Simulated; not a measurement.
In doubt: masses and optical values from hybrid runs of this build are listed as unsure (in some of the runs), which bears on the screening that GW takes from such a start.

Two G0W0 runs on ZrSe2 (P-3m1).

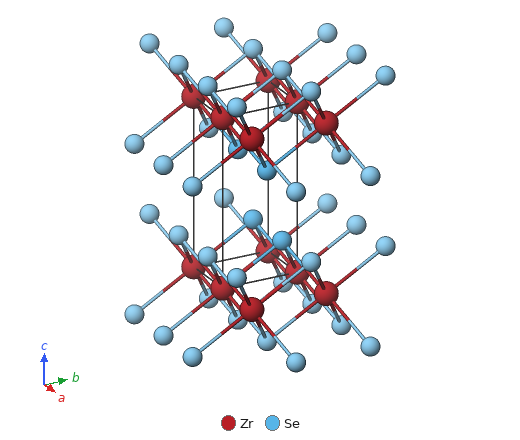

The structure (zirconium red, selenium blue). 2×1×1 cells are drawn. Some periodic images of atoms are drawn too.

It takes space group P-3m1 (No. 164, trigonal). Conventional cell: a = 3.766 Å, b = 3.766 Å, c = 6.150 Å, α = 90.00°, β = 90.00°, γ = 120.00°. Zr has 6 Se at 2.69 Å nearest. Nearest to Se lie 3 Zr at 2.69 Å. Farther neighbours and most contacts between anions are not listed.

```cif
data_structure
_symmetry_space_group_name_H-M 'P 1'
_symmetry_Int_Tables_number 1
_cell_length_a 3.7660
_cell_length_b 3.7660
_cell_length_c 6.1500
_cell_angle_alpha 90.000
_cell_angle_beta 90.000
_cell_angle_gamma 120.000
_cell_volume 75.54
loop_
_atom_site_label
_atom_site_type_symbol
_atom_site_fract_x
_atom_site_fract_y
_atom_site_fract_z
_atom_site_occupancy
Zr1 Zr 0.00000 0.00000 0.00000 1
Se2 Se 0.66667 0.33333 0.74195 1
Se3 Se 0.33333 0.66667 0.25805 1
```

Geometry: measured lattice cell, ions relaxed with PBE; the structure entry is the Materials Project's. The runs that relaxed it are not among those shown.

The first (start PBE, 6×6×4 mesh, 225 empty bands, screening to 120 eV, PAW set soft_1 files; 1 × NVIDIA H100 80GB HBM3 (shared by 6 runs) with 3 threads of AMD EPYC 7R13 (Zen 3), shared host) gave, on its mesh: starting gap 0.20 eV, G0W0 gap 0.89 eV, RPA ε∞ (mean) 18.27, 36 s.

The second gave: starting gap 0.84 eV, G0W0 gap 1.07 eV, RPA ε∞ (mean) 10.10, 97 s.

Question: What was changed in the input? Choose among start, files, mesh, bands and cutoff, frequency model or another key.

Changed: start from PBE to HSE06. A jump of this size in the start, with ε∞ moving the other way, marks another functional. Other changes could give like numbers; this is the one that was made.

Limits: not at the basis limit; no spin-orbit coupling; coarse k mesh.

[Paths, hosts, dates, memory and timing lines, banners, echoed tables and standing remarks are left out of the program output.]

[Logs are printed without paths, hosts, clocks, repeated set-up lines and the standing remarks that a program may print on its own settings, such as how far it seeks lower states.]

[Runs of the session that timed out or met a known fault of the program may be left out.]

[Cells called generated may have been cut or substituted from an entry of the Crystallography Open Database or the Materials Project.]

[Hosts, paths, dates, database ids (printed as entryN), source tags and the programs' standing remarks are cut or masked in the printed files.]
